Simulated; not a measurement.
# Relaxation around La on the Sn site in SnO₂

La on the Sn site in SnO₂, a crystal with space group P4₂/mnm: neutral, in a supercell of 72 atoms whose total spin moment was set to 1 μB. The atoms were relaxed with r²SCAN.

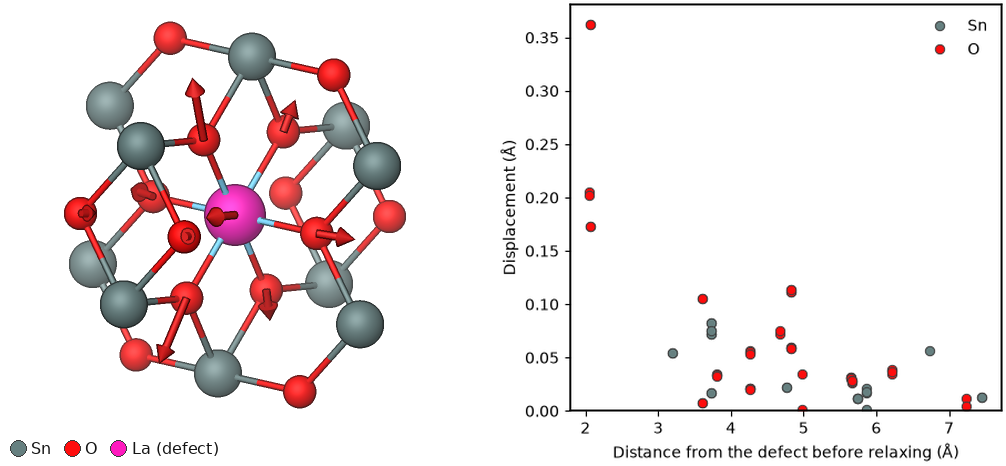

Left: the surroundings of the defect before relaxing, with arrows 4 times as long as the displacements. Right: how far each other atom moves.

The nearest neighbours of the La atom are six O. Their distance from it grows from 2.06 to 2.31 Å on average. They don't all do so alike: afterwards they lie between 2.27 and 2.39 Å away. La itself leaves the site's centre by 0.24 Å. The largest displacement of another atom is 0.36 Å; beyond 4.8 Å, half the shortest distance between a defect and its periodic image, no atom moves by more than 0.12 Å.

Measured cost: 14 min on 4 threads of Arm Neoverse V1, shared host (relaxation of atoms, r2SCAN, spin-polarised, LaSn23O48, 72 atoms, k-mesh 1×1×1, cutoff 500 eV).
